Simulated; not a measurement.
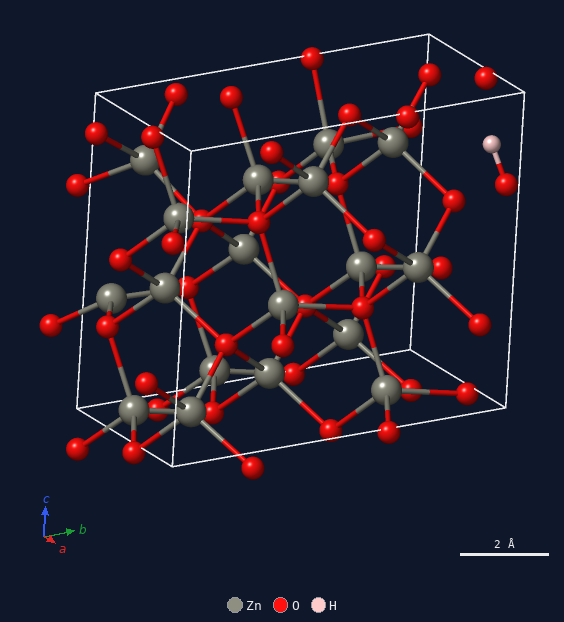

*The input geometry (ball-and-stick view of the cell of the calculation, seen slightly off an axis; bonded neighbours outside the cell are drawn too).*

**Run report: Zn18HO18 (charge +1), nudged elastic band (part 1 of 4)**

The run: nudged elastic band of Zn18HO18 (defect cell, 37 atoms in the cell, total charge +1). Method and program: DFT PBE, scalar-relativistic, plane waves, PAW, no spin polarisation.

The structure derives from an entry of the Crystallography Open Database.

**Input**
```yaml
crystal:
  lattice:
    - [0.0, 5.6802364152, -5.293273979]
    - [4.919229035, -2.8401182076, -5.293273979]
    - [-4.919229035, -2.8401182076, -5.293273979]
  atoms:
    - { symbol: Zn, position: [0.0657440008, 0.0656882743, 0.3486231996] }
    - { symbol: Zn, position: [0.3913171023, 0.719618677, 0.3872670651] }
    - { symbol: Zn, position: [0.0553679528, 0.3945976032, 0.056804027] }
    - { symbol: Zn, position: [0.7196481904, 0.3912756807, 0.3872971181] }
    - { symbol: Zn, position: [0.3946159198, 0.0553826309, 0.0567897283] }
    - { symbol: Zn, position: [0.0658755083, 0.6960603868, 0.7192761424] }
    - { symbol: Zn, position: [0.7196862128, 0.7196528864, 0.0562344305] }
    - { symbol: Zn, position: [0.391212828, 0.3911749744, 0.7236339836] }
    - { symbol: Zn, position: [0.6961500763, 0.0658036593, 0.7193372848] }
    - { symbol: Zn, position: [0.7755658328, 0.1143415427, 0.1114058354] }
    - { symbol: Zn, position: [0.1143491587, 0.7755484164, 0.1113901951] }
    - { symbol: Zn, position: [0.7776242385, 0.4436855804, 0.7799071723] }
    - { symbol: Zn, position: [0.4446172452, 0.4446074775, 0.1104658783] }
    - { symbol: Zn, position: [0.1257065531, 0.1257340676, 0.7869165882] }
    - { symbol: Zn, position: [0.7768362349, 0.7768150952, 0.4453175678] }
    - { symbol: Zn, position: [0.4436810958, 0.7776490536, 0.7799076077] }
    - { symbol: Zn, position: [0.1126828783, 0.4442617207, 0.4427584926] }
    - { symbol: Zn, position: [0.4442925843, 0.1126607215, 0.4427845218] }
    - { symbol: O, position: [0.9832592398, 0.3183638446, 0.3205420825] }
    - { symbol: O, position: [0.3184143495, 0.983238916, 0.3205397656] }
    - { symbol: O, position: [0.9845113177, 0.6550185395, 0.9835906631] }
    - { symbol: O, position: [0.6525112236, 0.6524648455, 0.317247506] }
    - { symbol: O, position: [0.3171758011, 0.3171877878, 0.9853365665] }
    - { symbol: O, position: [0.9706990361, 0.9706201376, 0.7073393928] }
    - { symbol: O, position: [0.6550353233, 0.9844787087, 0.983632905] }
    - { symbol: O, position: [0.3225166193, 0.6515698353, 0.6496073694] }
    - { symbol: O, position: [0.6516006537, 0.3224451508, 0.6496290989] }
    - { symbol: O, position: [0.9284241362, 0.9283930435, 0.2632401331] }
    - { symbol: O, position: [0.2630260029, 0.5952351964, 0.2625348383] }
    - { symbol: O, position: [0.9300646823, 0.2656002683, 0.9330643488] }
    - { symbol: O, position: [0.5952447531, 0.2630286884, 0.2625486656] }
    - { symbol: O, position: [0.2655887085, 0.9300861888, 0.9330637698] }
    - { symbol: O, position: [0.9281625419, 0.5928865399, 0.5936272005] }
    - { symbol: O, position: [0.5954370804, 0.5954544791, 0.9287723565] }
    - { symbol: O, position: [0.2653035111, 0.2652930273, 0.5942285928] }
    - { symbol: O, position: [0.5929418267, 0.928148303, 0.5936460891] }
    - { symbol: H, position: [0.9311498068, 0.9309825693, 0.8353396431] }
total_charge: 1
basis:
  ecutwfc: 420
  xc_grid: 2
kpoints:
  mp_grid: { grid: [2, 2, 2], shift: [0.5, 0.5, 0.5] }
hamiltonian:
  xc: pbe
scf:
  occupations: { method: gaussian, width: 0.02 }
output:
  forces: true
neb:
  images: 5
  f_tol: 0.05
  max_iterations: 70
  order_check: false
  final_atoms:
    - { symbol: Zn, position: [0.0526094757, 0.0658755083, 0.3627270534] }
    - { symbol: Zn, position: [0.3895677638, 0.7196862128, 0.3863195531] }
    - { symbol: Zn, position: [0.0569673169, 0.391212828, 0.0578416411] }
    - { symbol: Zn, position: [0.7206003984, 0.3913171023, 0.3862853437] }
    - { symbol: Zn, position: [0.3901373603, 0.0553679528, 0.0612642699] }
    - { symbol: Zn, position: [0.0526706182, 0.6961500763, 0.7324703259] }
    - { symbol: Zn, position: [0.7206304515, 0.7196481904, 0.0579423474] }
    - { symbol: Zn, position: [0.3901230616, 0.3946159198, 0.7220492976] }
    - { symbol: Zn, position: [0.6819565329, 0.0657440008, 0.7323549409] }
    - { symbol: Zn, position: [0.7760918259, 0.1126828783, 0.1109283873] }
    - { symbol: Zn, position: [0.1132405056, 0.7776242385, 0.1103522471] }
    - { symbol: Zn, position: [0.7761178551, 0.4442925843, 0.7793273882] }
    - { symbol: Zn, position: [0.4437992117, 0.4446172452, 0.1112741441] }
    - { symbol: Zn, position: [0.1202499215, 0.1257065531, 0.7924007343] }
    - { symbol: Zn, position: [0.7786509012, 0.7768362349, 0.4434817618] }
    - { symbol: Zn, position: [0.4447391688, 0.7755658328, 0.7810082094] }
    - { symbol: Zn, position: [0.113240941, 0.4436810958, 0.4443157203] }
    - { symbol: Zn, position: [0.4447235285, 0.1143491587, 0.442215083] }
    - { symbol: O, position: [0.9829407028, 0.3225166193, 0.318236502] }
    - { symbol: O, position: [0.3169239964, 0.9845113177, 0.3216852061] }
    - { symbol: O, position: [0.9829624322, 0.6516006537, 0.9891118175] }
    - { symbol: O, position: [0.6505808393, 0.6525112236, 0.3191315122] }
    - { symbol: O, position: [0.3186698999, 0.3171758011, 0.9838544545] }
    - { symbol: O, position: [1.0406727261, 0.9706990361, 0.6372868043] }
    - { symbol: O, position: [0.6538754158, 0.9832592398, 0.9850305112] }
    - { symbol: O, position: [0.3169662383, 0.6550353233, 0.6511453754] }
    - { symbol: O, position: [0.653873099, 0.3184143495, 0.6499055827] }
    - { symbol: O, position: [0.9269605339, 0.9281625419, 0.2595532065] }
    - { symbol: O, position: [0.2621056898, 0.5954370804, 0.2621211458] }
    - { symbol: O, position: [0.9275619262, 0.2653035111, 0.9319596939] }
    - { symbol: O, position: [0.5958681716, 0.2630260029, 0.2619018631] }
    - { symbol: O, position: [0.2663976822, 0.9300646823, 0.9322669349] }
    - { symbol: O, position: [0.9269794225, 0.5929418267, 0.5948149696] }
    - { symbol: O, position: [0.5958819989, 0.5952447531, 0.9296953551] }
    - { symbol: O, position: [0.2663971032, 0.2655887085, 0.5967528554] }
    - { symbol: O, position: [0.5965734664, 0.9284241362, 0.5950597101] }
    - { symbol: H, position: [1.1686729764, 0.9311498068, 0.597649236] }
```

Run on 4 threads of Arm Neoverse V1, 24 GiB of memory available, shared host.

Launch command:
```bash
dft run input.yaml --threads 4 --pin off --max-ram 10240MiB --backend cpu --events-out ev --progress --plain --runs-dir out
```

**What the program printed**
```
Warning: neb: disabling space-group detection — the band's intermediate images generally break the endpoint symmetry, so no spatial operation reduces the k-mesh or symmetrises the density, except that a semilocal band can use its path's symmetry ahead of convergence; time reversal is kept, so that k and −k are solved as one point where they differ and the mesh holds both, and exact exchange and, on two spinor components, a DFT+U term hold to it where the run has them: on two components no moment then forms, and a state that bears one, which a typed moment (crystal.atoms[].spin; refused beside efield: under a hybrid functional) reaches, can lie lower, under hf by electronvolts; crystal.symmetry.detect: false (a key that needs symmetry detection or time reversal refuses this as the deck is read) with time_reversal: false beside it drops time reversal too
Engine: dft, aarch64-unknown-linux-gnu
Pseudopotentials: kind: paw
Pseudopotential: Zn, paw, valence charge 12, recommended cutoff 420 eV (normal), Zn.paw
Pseudopotential: O, paw, valence charge 6, recommended cutoff 420 eV (normal), O.paw
Pseudopotential: H, paw, valence charge 1, recommended cutoff 420 eV (normal), H.paw
Functional definition: PBE
  parameter kappa = 0.804
  parameter beta = 0.06672455060314922
  exchange = pbe_x(kappa = kappa, mu = beta*pi^2/3)
  correlation = pbe_c(beta = beta)
parallel-image band execution: 4 concurrent image workers
NEB image 0
Crystal: 37 atoms, lattice volume = 443.720 Å³
Basis set: ecut = 420 eV, 8645 PW (Γ), exchange–correlation on 108×108×108 points (8 copies of the dense FFT grid, shifted against one another)
Bands: 199, of which v1, the nominal top of the filled ones, is band 162 counted from 1 (161 counted from 0)
Symmetry: 1 space group operations
k-points: 4 of 8 (time reversal used)
Non-local potential: Zn, projectors of the file, l = 0: 2, l = 1: 2, l = 2: 3, l = 3: 1
Non-local potential: O, projectors of the file, l = 0: 2, l = 1: 2, l = 2: 1
Non-local potential: H, projectors of the file, l = 0: 2, l = 1: 1
PAW form: soft (Blöchl's): semilocal exchange-correlation on the pseudo side does not see the compensation charge
PAW one-centre angular grid: Zn, 590 points (default); XC on 64 Gauss nodes
PAW one-centre angular grid: O, 110 points (default); XC on 64 Gauss nodes
PAW one-centre angular grid: H, 110 points (default); XC on 64 Gauss nodes
Initial density: superposition of atomic densities (neutral atoms scaled as one to the charged cell's electrons: chi_scale 0, normalization atom), corrected by the library's trained network
Initial wavefunctions: pseudopotential atomic-orbital guess
Functional: x = pbe(κ = 0.804, μ = 0.2195149727645171), c = pbe(β = 0.06672455060314922)
SCF iter   1: F=—  HF=-69986.841717 eV  |F-HF|=—  |Δ(HF+E_count)|=         —  Δρ=1.58e-2  dr2=6.45e-1  ethr=1.77e-3  ⟨swp⟩=6.0  Hψ=2975  notcnv=0  defer=1
preconditioner: auto → Resta (q_TF=auto, 2.589 Å⁻¹)  ε∞=7.2  [insulator: Δε(μ)=2.073 eV  Ē_g=12.702 eV  σ=0.020 eV  W_gap=1.00  n_scr=130 (ndim 8)  ℏωp=31.7 eV  f_vac=0.038  D(μ)=0.00/eV (n_scr^D=0)  ε∞_Penn≈7.2]
SCF iter   2: F=—  HF=-69986.638703 eV  |F-HF|=—  |Δ(HF+E_count)|=   2.03e-1  Δρ=2.22e-3  dr2=2.84e-2  ethr=1.99e-4  ⟨swp⟩=2.0  Hψ=1514  notcnv=0  defer=125
SCF iter   3: F=—  HF=-69986.605590 eV  |F-HF|=—  |Δ(HF+E_count)|=   3.31e-2  Δρ=2.53e-3  dr2=2.85e-2  ethr=8.76e-6  ⟨swp⟩=2.0  Hψ=1270  notcnv=0  defer=125
SCF iter   4: F=—  HF=-69986.599885 eV  |F-HF|=—  |Δ(HF+E_count)|=   5.71e-3  Δρ=9.20e-4  dr2=2.44e-3  ethr=8.76e-6  ⟨swp⟩=2.0  Hψ=1240  notcnv=0  defer=125
SCF iter   5: F=—  HF=-69986.602274 eV  |F-HF|=—  |Δ(HF+E_count)|=   2.39e-3  Δρ=5.73e-4  dr2=8.08e-4  ethr=7.53e-7  ⟨swp⟩=2.0  Hψ=1319  notcnv=0  defer=125
SCF iter   6: F=—  HF=-69986.602785 eV  |F-HF|=—  |Δ(HF+E_count)|=   5.10e-4  Δρ=1.38e-4  dr2=7.81e-5  ethr=2.49e-7  ⟨swp⟩=2.0  Hψ=1247  notcnv=0  defer=125
SCF iter   7: F=—  HF=-69986.603163 eV  |F-HF|=—  |Δ(HF+E_count)|=   3.78e-4  Δρ=1.03e-4  dr2=3.56e-5  ethr=2.41e-8  ⟨swp⟩=3.0  Hψ=1529  notcnv=0  defer=125
SCF iter   8: F=—  HF=-69986.603165 eV  |F-HF|=—  |Δ(HF+E_count)|=   2.84e-6  Δρ=2.86e-5  dr2=3.12e-6  ethr=1.10e-8  ⟨swp⟩=2.0  Hψ=1247  notcnv=0  defer=125
SCF iter   9: F=—  HF=-69986.603166 eV  |F-HF|=—  |Δ(HF+E_count)|=   9.94e-7  Δρ=1.21e-5  dr2=5.58e-7  ethr=9.62e-10  ⟨swp⟩=3.0  Hψ=1323  notcnv=0  defer=125
SCF iter  10: F=-69986.603167 eV  HF=-69986.603167 eV  |F-HF|=8.17e-8  |Δ(HF+E_count)|=   1.98e-7  Δρ=4.17e-6  dr2=9.44e-8  ethr=3.09e-11  ⟨swp⟩=5.0  Hψ=3154  notcnv=0
SCF 1 converged in 10 iterations: F = -69986.603167 eV  dr2 = 9.44e-8
  greatest PAW one-centre occupation: 0.988 electrons in one spin orbital (limit 2), on the Zn atom at site 0 (counted from 0), in its partial waves of l = 2
NSCF: frozen V_eff on 4 k-points
NEB image 6
SCF iter   1: F=—  HF=-69986.841429 eV  |F-HF|=—  |Δ(HF+E_count)|=         —  Δρ=1.58e-2  dr2=6.45e-1  ethr=1.77e-3  ⟨swp⟩=6.0  Hψ=2930  notcnv=0  defer=1
SCF iter   2: F=—  HF=-69986.638662 eV  |F-HF|=—  |Δ(HF+E_count)|=   2.03e-1  Δρ=2.23e-3  dr2=2.84e-2  ethr=1.99e-4  ⟨swp⟩=2.0  Hψ=1514  notcnv=0  defer=125
SCF iter   3: F=—  HF=-69986.605544 eV  |F-HF|=—  |Δ(HF+E_count)|=   3.31e-2  Δρ=2.52e-3  dr2=2.83e-2  ethr=8.78e-6  ⟨swp⟩=2.0  Hψ=1270  notcnv=0  defer=125
SCF iter   4: F=—  HF=-69986.599871 eV  |F-HF|=—  |Δ(HF+E_count)|=   5.67e-3  Δρ=9.13e-4  dr2=2.44e-3  ethr=8.75e-6  ⟨swp⟩=2.0  Hψ=1240  notcnv=0  defer=125
SCF iter   5: F=—  HF=-69986.602257 eV  |F-HF|=—  |Δ(HF+E_count)|=   2.39e-3  Δρ=5.72e-4  dr2=8.00e-4  ethr=7.52e-7  ⟨swp⟩=2.0  Hψ=1319  notcnv=0  defer=125
SCF iter   6: F=—  HF=-69986.602778 eV  |F-HF|=—  |Δ(HF+E_count)|=   5.21e-4  Δρ=1.18e-4  dr2=6.40e-5  ethr=2.47e-7  ⟨swp⟩=2.0  Hψ=1240  notcnv=0  defer=125
SCF iter   7: F=—  HF=-69986.603175 eV  |F-HF|=—  |Δ(HF+E_count)|=   3.97e-4  Δρ=1.16e-4  dr2=3.99e-5  ethr=1.97e-8  ⟨swp⟩=3.0  Hψ=1323  notcnv=0  defer=125
SCF iter   8: F=—  HF=-69986.603166 eV  |F-HF|=—  |Δ(HF+E_count)|=   9.26e-6  Δρ=2.52e-5  dr2=1.71e-6  ethr=1.23e-8  ⟨swp⟩=2.0  Hψ=1247  notcnv=0  defer=125
SCF iter   9: F=—  HF=-69986.603167 eV  |F-HF|=—  |Δ(HF+E_count)|=   5.68e-7  Δρ=1.22e-5  dr2=5.72e-7  ethr=5.27e-10  ⟨swp⟩=3.0  Hψ=1739  notcnv=0  defer=125
SCF iter  10: F=-69986.603167 eV  HF=-69986.603167 eV  |F-HF|=9.10e-8  |Δ(HF+E_count)|=   1.15e-7  Δρ=4.67e-6  dr2=9.92e-8  ethr=3.09e-11  ⟨swp⟩=3.2  Hψ=3288  notcnv=0
SCF 2 converged in 10 iterations: F = -69986.603167 eV  dr2 = 9.92e-8
[... from here on the iterations of each SCF are left out, up to the last one ...]
NSCF: frozen V_eff on 4 k-points
NEB end point (image 0): max|allowed force component| = 1.314e-2 eV/Å (the criterion of neb.relax_end_points is 1.000e-2)
NEB end point (image 6): max|allowed force component| = 1.573e-2 eV/Å (the criterion of neb.relax_end_points is 1.000e-2)
NEB image 1
preconditioner: auto → Resta (q_TF=auto, 2.589 Å⁻¹)  ε∞=7.2  [insulator: Δε(μ)=2.094 eV  Ē_g=12.737 eV  σ=0.020 eV  W_gap=1.00  n_scr=130 (ndim 8)  ℏωp=31.7 eV  f_vac=0.039  D(μ)=0.00/eV (n_scr^D=0)  ε∞_Penn≈7.2]
SCF 3 converged in 11 iterations: F = -69984.824306 eV  dr2 = 6.12e-8
NEB image 2
preconditioner: auto → Resta (q_TF=auto, 2.589 Å⁻¹)  ε∞=7.2  [insulator: Δε(μ)=1.424 eV  Ē_g=12.709 eV  σ=0.020 eV  W_gap=1.00  n_scr=130 (ndim 8)  ℏωp=31.7 eV  f_vac=0.058  D(μ)=0.00/eV (n_scr^D=0)  ε∞_Penn≈7.2  vacuum switching on, ρ_ref=1.2e-2 e/Å³]
SCF 4 converged in 14 iterations: F = -69977.295338 eV  dr2 = 3.12e-8
NEB image 3
preconditioner: auto → Resta (q_TF=auto, 2.589 Å⁻¹)  ε∞=7.3  [insulator: Δε(μ)=0.391 eV  Ē_g=12.688 eV  σ=0.020 eV  W_gap=1.00  n_scr=130 (ndim 8)  ℏωp=31.7 eV  f_vac=0.059  D(μ)=0.00/eV (n_scr^D=0)  ε∞_Penn≈7.3  vacuum switching on, ρ_ref=1.2e-2 e/Å³]
SCF 5 converged in 14 iterations: F = -69970.304469 eV  dr2 = 7.78e-8
NEB image 4
SCF 6 converged in 14 iterations: F = -69977.295573 eV  dr2 = 3.11e-8
NEB image 5
SCF 7 converged in 11 iterations: F = -69984.824473 eV  dr2 = 6.19e-8
NEB iter   1: max|band force component| = 1.004e2 eV/Å  barrier→ = 16.2987 eV  barrier← = 16.2987 eV  Δτ_max = 0.2000 Å  (84 SCF iters)
NEB image 1
Initial density: handed on by an earlier stage of this run
Initial wavefunctions: those handed on with the density
preconditioner: auto → Resta (q_TF=auto, 2.589 Å⁻¹)  ε∞=7.5  [insulator: Δε(μ)=1.963 eV  Ē_g=12.489 eV  σ=0.020 eV  W_gap=1.00  n_scr=130 (ndim 8)  ℏωp=31.7 eV  f_vac=0.044  D(μ)=0.00/eV (n_scr^D=0)  ε∞_Penn≈7.5]
SCF 8 converged in 10 iterations: F = -69986.460405 eV  dr2 = 3.00e-8
NEB image 2
preconditioner: auto → Resta (q_TF=auto, 2.589 Å⁻¹)  ε∞=7.4  [insulator: Δε(μ)=1.967 eV  Ē_g=12.505 eV  σ=0.020 eV  W_gap=1.00  n_scr=130 (ndim 8)  ℏωp=31.7 eV  f_vac=0.045  D(μ)=0.00/eV (n_scr^D=0)  ε∞_Penn≈7.4]
SCF 9 converged in 10 iterations: F = -69985.979332 eV  dr2 = 7.34e-8
NEB image 3
preconditioner: auto → Resta (q_TF=auto, 2.589 Å⁻¹)  ε∞=7.4  [insulator: Δε(μ)=1.945 eV  Ē_g=12.509 eV  σ=0.020 eV  W_gap=1.00  n_scr=130 (ndim 8)  ℏωp=31.7 eV  f_vac=0.046  D(μ)=0.00/eV (n_scr^D=0)  ε∞_Penn≈7.4]
SCF 10 converged in 10 iterations: F = -69985.363651 eV  dr2 = 4.18e-8
NEB image 4
preconditioner: auto → Resta (q_TF=auto, 2.589 Å⁻¹)  ε∞=7.4  [insulator: Δε(μ)=1.967 eV  Ē_g=12.504 eV  σ=0.020 eV  W_gap=1.00  n_scr=130 (ndim 8)  ℏωp=31.7 eV  f_vac=0.045  D(μ)=0.00/eV (n_scr^D=0)  ε∞_Penn≈7.4]
SCF 11 converged in 10 iterations: F = -69985.983048 eV  dr2 = 7.30e-8
NEB image 5
SCF 12 converged in 10 iterations: F = -69986.461456 eV  dr2 = 2.98e-8
NEB iter   2: max|band force component| = 9.368e0 eV/Å  barrier→ = 1.2395 eV  barrier← = 1.2395 eV  Δτ_max = 0.0751 Å  (50 SCF iters)
[... from here on the SCF iterations and repeated set-up lines of each step are left out, up to the last step ...]
NEB image 1
SCF 13 converged in 8 iterations: F = -69986.513056 eV  dr2 = 8.49e-8
NEB image 2
SCF 14 converged in 9 iterations: F = -69986.216473 eV  dr2 = 4.34e-8
NEB image 3
SCF 15 converged in 9 iterations: F = -69985.840144 eV  dr2 = 5.76e-8
NEB image 4
SCF 16 converged in 9 iterations: F = -69986.217841 eV  dr2 = 4.31e-8
NEB image 5
SCF 17 converged in 8 iterations: F = -69986.513388 eV  dr2 = 8.38e-8
NEB iter   3: max|band force component| = 6.748e0 eV/Å  barrier→ = 0.7630 eV  barrier← = 0.7630 eV  Δτ_max = 0.1636 Å  (43 SCF iters)
NEB image 1
SCF 18 converged in 9 iterations: F = -69986.541487 eV  dr2 = 4.60e-8
NEB image 2
SCF 19 converged in 11 iterations: F = -69986.464917 eV  dr2 = 1.47e-8
NEB image 3
SCF 20 converged in 11 iterations: F = -69986.424670 eV  dr2 = 5.24e-8
NEB image 4
SCF 21 converged in 11 iterations: F = -69986.465062 eV  dr2 = 1.37e-8
NEB image 5
SCF 22 converged in 9 iterations: F = -69986.541767 eV  dr2 = 4.53e-8
NEB iter   4: max|band force component| = 1.423e0 eV/Å  barrier→ = 0.1785 eV  barrier← = 0.1785 eV  Δτ_max = 0.1205 Å  (51 SCF iters)
NEB image 1
SCF 23 converged in 8 iterations: F = -69986.542383 eV  dr2 = 7.60e-8
NEB image 2
SCF 24 converged in 9 iterations: F = -69986.494735 eV  dr2 = 6.75e-8
NEB image 3
SCF 25 converged in 10 iterations: F = -69986.475018 eV  dr2 = 8.22e-8
NEB image 4
SCF 26 converged in 9 iterations: F = -69986.494773 eV  dr2 = 6.80e-8
NEB image 5
SCF 27 converged in 8 iterations: F = -69986.542614 eV  dr2 = 7.54e-8
NEB iter   5: max|band force component| = 6.153e-1 eV/Å  barrier→ = 0.1281 eV  barrier← = 0.1281 eV  Δτ_max = 0.0405 Å  (44 SCF iters)
NEB image 1
SCF 28 converged in 8 iterations: F = -69986.547026 eV  dr2 = 1.70e-8
NEB image 2
SCF 29 converged in 8 iterations: F = -69986.513203 eV  dr2 = 7.40e-8
NEB image 3
SCF 30 converged in 9 iterations: F = -69986.518613 eV  dr2 = 4.17e-8
NEB image 4
SCF 31 converged in 8 iterations: F = -69986.513185 eV  dr2 = 7.33e-8
NEB image 5
SCF 32 converged in 8 iterations: F = -69986.547250 eV  dr2 = 1.67e-8
NEB iter   6: max|band force component| = 1.294e-1 eV/Å  barrier→ = 0.0900 eV  barrier← = 0.0900 eV  CI = image 4  Δτ_max = 0.0472 Å  (41 SCF iters)
NEB image 1
SCF 33 converged in 7 iterations: F = -69986.546434 eV  dr2 = 9.57e-8
NEB image 2
SCF 34 converged in 8 iterations: F = -69986.514956 eV  dr2 = 2.90e-8
NEB image 3
SCF 35 converged in 8 iterations: F = -69986.526309 eV  dr2 = 4.64e-8
NEB image 4
SCF 36 converged in 8 iterations: F = -69986.514883 eV  dr2 = 3.46e-8
NEB image 5
SCF 37 converged in 8 iterations: F = -69986.551262 eV  dr2 = 1.36e-8
NEB iter   7: max|band force component| = 2.136e-1 eV/Å  barrier→ = 0.0883 eV  barrier← = 0.0883 eV  CI = image 4  Δτ_max = 0.0239 Å  (39 SCF iters)
NEB image 1
SCF 38 converged in 6 iterations: F = -69986.546653 eV  dr2 = 8.01e-8
NEB image 2
SCF 39 converged in 6 iterations: F = -69986.516098 eV  dr2 = 9.50e-8
NEB image 3
SCF 40 converged in 8 iterations: F = -69986.535990 eV  dr2 = 4.83e-8
NEB image 4
SCF 41 converged in 6 iterations: F = -69986.515409 eV  dr2 = 6.15e-8
NEB image 5
SCF 42 converged in 6 iterations: F = -69986.551404 eV  dr2 = 6.07e-8
NEB iter   8: max|band force component| = 1.357e-1 eV/Å  barrier→ = 0.0878 eV  barrier← = 0.0878 eV  CI = image 4  Δτ_max = 0.0239 Å  (32 SCF iters)
NEB image 1
SCF 43 converged in 7 iterations: F = -69986.545918 eV  dr2 = 9.14e-9
NEB image 2
SCF 44 converged in 8 iterations: F = -69986.518285 eV  dr2 = 2.75e-8
NEB image 3
SCF 45 converged in 8 iterations: F = -69986.547656 eV  dr2 = 3.93e-8
NEB image 4
SCF 46 converged in 7 iterations: F = -69986.515598 eV  dr2 = 4.39e-8
NEB image 5
SCF 47 converged in 7 iterations: F = -69986.552879 eV  dr2 = 1.42e-8
NEB iter   9: max|band force component| = 1.710e-1 eV/Å  barrier→ = 0.0876 eV  barrier← = 0.0876 eV  CI = image 4  Δτ_max = 0.0239 Å  (37 SCF iters)
NEB image 1
SCF 48 converged in 6 iterations: F = -69986.545015 eV  dr2 = 2.09e-8
```
